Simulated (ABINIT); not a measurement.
# BN (R3m): changed settings of a GW run in ABINIT, part 2 of 2

What do changed inputs do to GW on BN (R3m)?

ABINIT 10.8.3.22 (patched build); LDA and many-body steps on it, plane waves. Known limits of the many-body steps: not at the basis limit; coarse k mesh.

So far. Step 3 (Base): The gap on the mesh goes from 4.68 eV to 6.54 eV, a correction of +1.86 eV. Step 4 (Broadening of the poles): Against G0W0 in ABINIT (4×4×4 mesh, 12 bands, screening to 87.1 eV, Godby-Needs plasmon pole), the gap moves by +0.000 eV.

## Step 6: Fewer bands in the self-energy

Level of this step: G0W0 on LDA, plane waves, norm-conserving pseudopotentials (ABINIT).

File run.abi:

```
acell 3*1.0 Angstrom
rprim 
  1.251121783212 0.722335498301 3.372934403305
  -1.251121783212 0.722335498301 3.372934403305
  -0.000000000000 -1.444670996678 3.372934403289
ntypat 2
znucl 5 7
natom 2
typat 1 2
xred 
  0.999671200000 0.999671200000 0.999671200000
  0.332761800000 0.332761800000 0.332761800000
pp_dirpath "pseudos"
pseudos "B.upf, N.upf"
ecut 36
ngkpt 4 4 4
nshiftk 1
shiftk 0 0 0
kptopt 1
chksymbreak 0
istwfk *1
occopt 1
irdwfk 1
optdriver 4
nband 10
gwcalctyp 0
ecutsigx 36
symsigma 1
nkptgw 3
kptgw 
  -0.2500000000 0.2500000000 0.0000000000
  0.5000000000 0.5000000000 0.0000000000
  0.0000000000 0.0000000000 0.0000000000
bdgw 
  3 6
  3 6
  3 7
ecuteps 3.2
irdscr 1
ppmodel 1
indata_prefix "in"
outdata_prefix "out"
tmpdata_prefix "tmp"
```

The run is started by

```console
$ abinit run.abi > log
```

The log of the run:

```text
.Version 10.8.3.22 of ABINIT. v10.8.2 released Aug 2026.

 Symmetries : space group R3 m (#160); Bravais hR (rhombohedral)
[... echo of the input left out ...]
== DATASET  1 ==================================================================
-   mpi_nproc: 1, omp_nthreads: -1 (-1 if OMP is not activated)

--- !DatasetInfo
iteration_state: {dtset: 1, }
dimensions: {natom: 2, nkpt: 13, mband: 10, nsppol: 1, nspinor: 1, nspden: 1, mpw: 1285, }
cutoff_energies: {ecut:  36.0, pawecutdg:  -1.0, }
electrons: {nelect:   8.00000000E+00, charge:   0.00000000E+00, occopt:   1.00000000E+00, tsmear:   1.00000000E-02, }

 SIGMA: Calculation of the GW corrections

 Based on a program developped by R.W. Godby, V. Olevano, G. Onida, and L. Reining.
 Incorporated in ABINIT by V. Olevano, G.-M. Rignanese, and M. Torrent.
.Using double precision arithmetic ; gwpc =  8

[... cell and pseudopotentials left out ...]
--------------------------------------------------------------------------------

 ==== K-mesh for the wavefunctions ====
 Number of points in the irreducible wedge :    13
[... list of points left out ...]
 Together with  6 symmetry operations and time-reversal symmetry
 yields    64 points in the full Brillouin Zone.

 ==== Q-mesh for screening function ====
 Number of points in the irreducible wedge :    13
[... list of points left out ...]
 Together with  6 symmetry operations and time-reversal symmetry
 yields    64 points in the full Brillouin Zone.

 vcoul_init : cutoff-mode = AUXILIARY_FUNCTION
 q-points for optical limit:   1
     1)      0.000010    0.000020    0.000030
 setmesh: FFT mesh size selected  =    40x   40x   40
          total number of points  =        64000

 Number of electrons calculated from density =    8.0000; Expected =    8.0000
[...]
number of plane-waves for wavefunctions          1259
 number of bands                                    12
 number of q-points in IBZ                          13
 number of frequencies                               2
 number of real frequencies                          1
 number of imag frequencies                          1

 matrix elements of self-energy operator (all in [eV])

 Perturbative Calculation

--- !SelfEnergy_ee
iteration_state: {dtset: 1, }
kpoint     : [  -0.250,    0.250,    0.000, ]
spin       : 1
KS_gap     :    6.314
QP_gap     :    8.502
Delta_QP_KS:    2.189
data: !SigmaeeData |
     Band     E0 <VxcDFT>   SigX SigC(E0)      Z dSigC/dE  Sig(E)    E-E0       E
        3  -3.405 -16.396 -22.369   5.016   0.790  -0.266 -17.152  -0.756  -4.161
        4   1.848 -16.057 -19.536   3.446   0.811  -0.233 -16.084  -0.027   1.821
        5   8.161 -11.896  -6.017  -3.280   0.832  -0.202  -9.734   2.162  10.324
[...]
--- !SelfEnergy_ee
iteration_state: {dtset: 1, }
kpoint     : [   0.500,    0.500,    0.000, ]
spin       : 1
KS_gap     :    5.326
QP_gap     :    7.388
Delta_QP_KS:    2.062
data: !SigmaeeData |
     Band     E0 <VxcDFT>   SigX SigC(E0)      Z dSigC/dE  Sig(E)    E-E0       E
[...]
--- !SelfEnergy_ee
iteration_state: {dtset: 1, }
kpoint     : [   0.000,    0.000,    0.000, ]
spin       : 1
KS_gap     :    6.183
QP_gap     :    7.632
Delta_QP_KS:    1.449
data: !SigmaeeData |
     Band     E0 <VxcDFT>   SigX SigC(E0)      Z dSigC/dE  Sig(E)    E-E0       E
[...]
6  14.067 -14.384  -7.315  -3.212   0.845  -0.184 -11.125   3.259  17.326
        7  14.067 -14.384  -7.315  -3.212   0.845  -0.184 -11.125   3.259  17.326

== END DATASET(S) ==============================================================
================================================================================

 -outvars: echo values of variables after computation  --------
           etotal      0.0000000000E+00
            nband          10
             nkpt          13
          spgroup         160
 [... the other variables as echoed above ...]

 Calculation completed.
```

Elapsed: 3.1 s, on 1 MPI rank of Arm Neoverse V1, shared host; peak memory 0.13 GiB.

Numbers from this step:

```yaml
g0w0_gap_on_the_points_computed: 6.551 eV
starting_gap_on_the_mesh: 4.679 eV
k_of_the_valence_top: -0.25, 0.25, 0
k_of_the_conduction_bottom: 0.5, 0.5, 0
z_at_the_valence_top: 0.811
z_at_the_conduction_bottom: 0.844
least_direct_g0w0_gap_on_the_computed_points: 7.388 eV
```

## Step 7: Exchange cutoff

run.abi, as its differences from that of step 6:

```diff
@@ -24,5 +24,5 @@
 optdriver 4
-nband 10
+nband 12
 gwcalctyp 0
-ecutsigx 36
+ecutsigx 5.4
 symsigma 1
```

The run is started by

```console
$ abinit run.abi > log
```

The log of the run:

```text
.Version 10.8.3.22 of ABINIT. v10.8.2 released Aug 2026.

 Symmetries : space group R3 m (#160); Bravais hR (rhombohedral)
[... echo of the input left out ...]
== DATASET  1 ==================================================================
-   mpi_nproc: 1, omp_nthreads: -1 (-1 if OMP is not activated)

--- !DatasetInfo
iteration_state: {dtset: 1, }
dimensions: {natom: 2, nkpt: 13, mband: 12, nsppol: 1, nspinor: 1, nspden: 1, mpw: 1285, }
cutoff_energies: {ecut:  36.0, pawecutdg:  -1.0, }
electrons: {nelect:   8.00000000E+00, charge:   0.00000000E+00, occopt:   1.00000000E+00, tsmear:   1.00000000E-02, }

 SIGMA: Calculation of the GW corrections

 Based on a program developped by R.W. Godby, V. Olevano, G. Onida, and L. Reining.
 Incorporated in ABINIT by V. Olevano, G.-M. Rignanese, and M. Torrent.
.Using double precision arithmetic ; gwpc =  8

[... cell and pseudopotentials left out ...]
--------------------------------------------------------------------------------

 ==== K-mesh for the wavefunctions ====
 Number of points in the irreducible wedge :    13
[... list of points left out ...]
 Together with  6 symmetry operations and time-reversal symmetry
 yields    64 points in the full Brillouin Zone.

 ==== Q-mesh for screening function ====
 Number of points in the irreducible wedge :    13
[... list of points left out ...]
 Together with  6 symmetry operations and time-reversal symmetry
 yields    64 points in the full Brillouin Zone.

 vcoul_init : cutoff-mode = AUXILIARY_FUNCTION
 q-points for optical limit:   1
     1)      0.000010    0.000020    0.000030
 setmesh: FFT mesh size selected  =    25x   25x   25
          total number of points  =        15625

 Number of electrons calculated from density =    8.0000; Expected =    8.0000
[...]
number of plane-waves for wavefunctions          1259
 number of bands                                    12
 number of q-points in IBZ                          13
 number of frequencies                               2
 number of real frequencies                          1
 number of imag frequencies                          1

 matrix elements of self-energy operator (all in [eV])

 Perturbative Calculation

--- !SelfEnergy_ee
iteration_state: {dtset: 1, }
kpoint     : [  -0.250,    0.250,    0.000, ]
spin       : 1
KS_gap     :    6.314
QP_gap     :    8.108
Delta_QP_KS:    1.794
data: !SigmaeeData |
     Band     E0 <VxcDFT>   SigX SigC(E0)      Z dSigC/dE  Sig(E)    E-E0       E
        3  -3.405 -16.396 -21.889   4.899   0.789  -0.268 -16.864  -0.469  -3.874
        4   1.848 -16.057 -18.888   3.299   0.809  -0.236 -15.678   0.379   2.227
        5   8.161 -11.896  -5.818  -3.457   0.829  -0.206  -9.722   2.174  10.335
[...]
--- !SelfEnergy_ee
iteration_state: {dtset: 1, }
kpoint     : [   0.500,    0.500,    0.000, ]
spin       : 1
KS_gap     :    5.326
QP_gap     :    7.036
Delta_QP_KS:    1.710
data: !SigmaeeData |
     Band     E0 <VxcDFT>   SigX SigC(E0)      Z dSigC/dE  Sig(E)    E-E0       E
[...]
--- !SelfEnergy_ee
iteration_state: {dtset: 1, }
kpoint     : [   0.000,    0.000,    0.000, ]
spin       : 1
KS_gap     :    6.183
QP_gap     :    7.165
Delta_QP_KS:    0.982
data: !SigmaeeData |
     Band     E0 <VxcDFT>   SigX SigC(E0)      Z dSigC/dE  Sig(E)    E-E0       E
[...]
6  14.067 -14.384  -6.957  -3.487   0.840  -0.191 -11.076   3.309  17.375
        7  14.067 -14.384  -6.957  -3.487   0.840  -0.191 -11.076   3.309  17.375

== END DATASET(S) ==============================================================
================================================================================

 -outvars: echo values of variables after computation  --------
           etotal      0.0000000000E+00
            nband          12
             nkpt          13
          spgroup         160
 [... the other variables as echoed above ...]

 Calculation completed.
```

The job ended after 2.4 s (1 MPI rank; peak memory 0.11 GiB).

Numbers from this step:

```
G0W0 gap on the points computed              : 6.143 eV
starting gap on the mesh                     : 4.679 eV
k of the valence top                         : -0.25, 0.25, 0
k of the conduction bottom                   : 0.5, 0.5, 0
Z at the valence top                         : 0.809
Z at the conduction bottom                   : 0.842
least direct G0W0 gap on the computed points : 7.036 eV
```

## Step 8: A keyword of another program

run.abi, as its differences from that of step 7:

```diff
@@ -26,3 +26,3 @@
 gwcalctyp 0
-ecutsigx 5.4
+ecutsigx 36
 symsigma 1
@@ -40,2 +40,3 @@
 ppmodel 1
+ecut_chi 100
 indata_prefix "in"
```

The run is started by

```console
$ abinit run.abi > log
```

The log of the run:

```text
.Version 10.8.3.22 of ABINIT. v10.8.2 released Aug 2026.

 Symmetries : space group R3 m (#160); Bravais hR (rhombohedral)
================================================================================
 Values of the parameters that define the memory need of the present run
     intxc =       0    ionmov =       0      iscf =       7    lmnmax =       4
     lnmax =       4     mgfft =      40  mpssoang =       2    mqgrid =    3001
     natom =       2  nloc_mem =       1    nspden =       1   nspinor =       1
    nsppol =       1      nsym =       6    n1xccc =    2501    ntypat =       2
    occopt =       1   xclevel =       1
-    mband =          12        mffmem =           1         mkmem =          13
       mpw =        1285          nfft =       64000          nkpt =          13
================================================================================
  Rough estimation (10% accuracy) of disk space for files :
================================================================================

--------------------------------------------------------------------------------
------------- Echo of variables that govern the present computation ------------
--------------------------------------------------------------------------------
 -outvars: echo values of preprocessed input variables --------
            acell      1.8897261259E+00  1.8897261259E+00  1.8897261259E+00 Bohr

             bdgw           3       6       3       6       3       7
      chksymbreak           0
             ecut      3.60000000E+01 Hartree
          ecuteps      3.20000000E+00 Hartree
         ecutsigx      3.60000000E+01 Hartree
          ecutwfn      3.60000000E+01 Hartree
-          fftalg         112
           irdscr           1
           irdwfk           1

              ixc       -1012
              kpt      0.00000000E+00  0.00000000E+00  0.00000000E+00
                       2.50000000E-01  0.00000000E+00  0.00000000E+00
                       5.00000000E-01  0.00000000E+00  0.00000000E+00
                       2.50000000E-01  2.50000000E-01  0.00000000E+00
[...]
kptgw     -2.50000000E-01  2.50000000E-01  0.00000000E+00
[...]
kptrlatt        4    0    0      0    4    0      0    0    4
          kptrlen      1.89142202E+01
P           mkmem          13
            natom           2
            nband          12
            ngfft          40      40      40
             nkpt          13
           nkptgw           3
           npweps          29
          npwsigx        1259
           npwwfn        1259
             nsym           6
           ntypat           2
              occ      2.000000  2.000000  2.000000  2.000000  0.000000  0.000000
                       0.000000  0.000000  0.000000  0.000000  0.000000  0.000000
        optdriver           4
            rprim      1.2511217832E+00  7.2233549830E-01  3.3729344033E+00
[...]
-0.0000000000E+00 -1.4446709967E+00  3.3729344033E+00
          spgroup         160

             xred      9.9967120000E-01  9.9967120000E-01  9.9967120000E-01
                       3.3276180000E-01  3.3276180000E-01  3.3276180000E-01
            znucl        5.00000    7.00000

================================================================================

 chkinp: Checking input parameters for consistency.

--- !ERROR
message: |
    Found token: `ECUT_CHI` in the input file.
    This name is not one of the registered input variable names (see
    Action: check your input file. Perhaps you mistyped the input variable,
    or specified "img", although this was not permitted for this input variable.

--- from the log ---
Found token: `ECUT_CHI` in the input file.
    This name is not one of the registered input variable names (see
    Action: check your input file. Perhaps you mistyped the input variable,
    or specified "img", although this was not permitted for this input variable.
```

It took 0.19 s on 1 MPI rank; peak memory 0.05 GiB.

The run stopped with an error after 0.19 s.

The program's words: Found token: `ECUT_CHI` in the input file. This name is not one of the registered input variable names (see Action: check your input file. Perhaps you mistyped the input variable, or specified "img", although this was not permitted for this input variable.

The fault put into this input: a keyword of another program.

## Step 9: More bands than the file holds

run.abi, as its differences from that of step 8:

```diff
@@ -24,3 +24,3 @@
 optdriver 4
-nband 12
+nband 36
 gwcalctyp 0
@@ -40,3 +40,2 @@
 ppmodel 1
-ecut_chi 100
 indata_prefix "in"
```

The run is started by

```console
$ abinit run.abi > log
```

The log of the run:

```text
.Version 10.8.3.22 of ABINIT. v10.8.2 released Aug 2026.

 Symmetries : space group R3 m (#160); Bravais hR (rhombohedral)
================================================================================
 Values of the parameters that define the memory need of the present run
     intxc =       0    ionmov =       0      iscf =       7    lmnmax =       4
     lnmax =       4     mgfft =      40  mpssoang =       2    mqgrid =    3001
     natom =       2  nloc_mem =       1    nspden =       1   nspinor =       1
    nsppol =       1      nsym =       6    n1xccc =    2501    ntypat =       2
    occopt =       1   xclevel =       1
-    mband =          36        mffmem =           1         mkmem =          13
       mpw =        1285          nfft =       64000          nkpt =          13
================================================================================
  Rough estimation (10% accuracy) of disk space for files :
================================================================================

--------------------------------------------------------------------------------
------------- Echo of variables that govern the present computation ------------
--------------------------------------------------------------------------------
 -outvars: echo values of preprocessed input variables --------
            acell      1.8897261259E+00  1.8897261259E+00  1.8897261259E+00 Bohr

             bdgw           3       6       3       6       3       7
      chksymbreak           0
             ecut      3.60000000E+01 Hartree
          ecuteps      3.20000000E+00 Hartree
         ecutsigx      3.60000000E+01 Hartree
          ecutwfn      3.60000000E+01 Hartree
-          fftalg         112
           irdscr           1
           irdwfk           1

[...]
cutoff_energies: {ecut:  36.0, pawecutdg:  -1.0, }
electrons: {nelect:   8.00000000E+00, charge:   0.00000000E+00, occopt:   1.00000000E+00, tsmear:   1.00000000E-02, }

 SIGMA: Calculation of the GW corrections

 Based on a program developped by R.W. Godby, V. Olevano, G. Onida, and L. Reining.
 Incorporated in ABINIT by V. Olevano, G.-M. Rignanese, and M. Torrent.
.Using double precision arithmetic ; gwpc =  8

 Real(R)+Recip(G) space primitive vectors, cartesian coordinates (Bohr,Bohr^-1):
 R(1)=  2.3642775  1.3650163  6.3739223  G(1)=  0.2114811  0.1220987  0.0522964
 R(2)= -2.3642775  1.3650163  6.3739223  G(2)= -0.2114811  0.1220987  0.0522964
 R(3)=  0.0000000 -2.7300325  6.3739223  G(3)=  0.0000000 -0.2441973  0.0522964
 Unit cell volume ucvol=  1.2342249E+02 bohr^3
 Angles (23,13,12)=  3.98719868E+01  3.98719868E+01  3.98719868E+01 degrees

--- Pseudopotential description ------------------------------------------------
- B Generated using ONCVPSP code by D. R. Hamann
-  5.00000   3.00000  180309                  znucl, zion, pspdat
12 -1012 1 -1 1498                            pspcod,pspxc,lmax,lloc,mmax
     nproj     2     2
  pspatm : epsatm=    3.19369156
         --- l  ekb(1:nproj) -->
[...]
pspatm: atomic psp has been read  and splines computed

- N Generated using ONCVPSP code by D. R. Hamann
-  7.00000   5.00000  180309                  znucl, zion, pspdat
12 -1012 1 -1 1058                            pspcod,pspxc,lmax,lloc,mmax
     nproj     2     2
  pspatm : epsatm=    5.30777321
         --- l  ekb(1:nproj) -->
             0    7.408032    0.617798
             1   -4.361519   -1.032581
 pspatm: atomic psp has been read  and splines computed

   6.80117181E+01                                ecore*ucvol(ha*bohr**3)
--------------------------------------------------------------------------------

--- !ERROR
message: |
    Number of bands stored WFK file is less than required.
    WFK mband: 16, self-energy nband: 36

--- from the log ---
Number of bands stored WFK file is less than required.
    WFK mband: 16, self-energy nband: 36
```

It took 1.2 s on 1 MPI rank; peak memory 0.05 GiB.

The run stopped with an error after 1.2 s.

The program's words: Number of bands stored WFK file is less than required. WFK mband: 16, self-energy nband: 36

The fault put into this input: more bands than the file holds.

## Step 10: The runs together

Times are wall times on 1 MPI rank of Arm Neoverse V1, shared host, good to a factor of about two. A run's time includes the screening step that it read.

```
                                 run   mesh  bands  screening cutoff (eV)  DFT gap (eV)  gap on the mesh (eV)  direct (eV)  ε∞ used   time
                                base  4×4×4     12                   87.1         4.679                 6.540        7.363     3.87  7.2 s
             broadening of the poles  4×4×4     12                   87.1         4.679                 6.540        7.363     3.87  7.2 s
smaller part of the screening matrix  4×4×4     12                   21.8         4.679                 7.231        8.041     3.87  7.1 s
      fewer bands in the self-energy  4×4×4     10                   87.1         4.679                 6.551        7.388     3.87    7 s
                     exchange cutoff  4×4×4     12                   87.1         4.679                 6.143        7.036     3.87  6.4 s
```

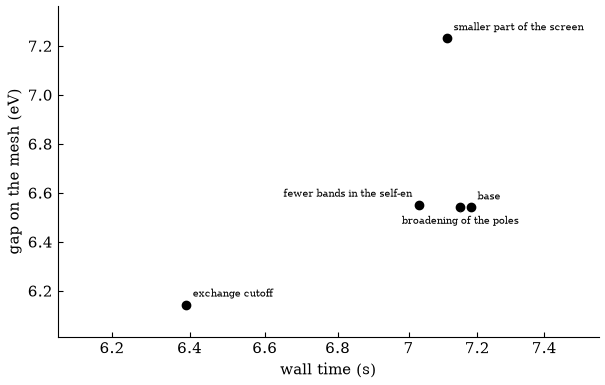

Result against wall time.

## Step 11: Summary of results

- base: 6.540 eV
- broadening of the poles: 6.540 eV
- smaller part of the screening matrix: 7.231 eV
- fewer bands in the self-energy: 6.551 eV
- exchange cutoff: 6.143 eV
- known limits: not at the basis limit; coarse k mesh

Broadening of the poles: no change against base (keys changed: zcut). Smaller part of the screening matrix: +0.691 eV against base (keys changed: ecuteps). Fewer bands in the self-energy: +0.011 eV against base (keys changed: nband). Exchange cutoff: −0.397 eV against base (keys changed: ecutsigx). Bands and cutoff are finite, so the gap is not at the basis limit. The miss can reach some tenths of an eV and take either sign; the mesh is an error of its own. In the G0W0 runs levels were corrected at 3 k points alone, so a gap called «on the mesh» is the least over those, and an edge elsewhere would be missed. The 4×4×4 mesh is coarse for this cell, which bears on the long-range parts of exchange and screening.

[Paths, hosts, dates, memory and timing lines, banners, echoed tables and standing remarks are left out of the program output.]

[Logs are printed without paths, hosts, clocks, repeated set-up lines and the standing remarks that a program may print on its own settings, such as how far it seeks lower states.]

[Runs of the session that timed out or met a known fault of the program may be left out.]

[Hosts, paths, dates, database ids (printed as entryN), source tags and the programs' standing remarks are cut or masked in the printed files.]

[G0W0 gaps are taken among the corrected bands and points alone; a level outside them can change the order at an edge.]

[Where the unnamed code stands beside ABINIT at settings called matched, ABINIT's density can come from a denser mesh and the files from another edition; pairs whose starting gaps differed by over 0.03 eV were left out, so agreement reads better than it is.]
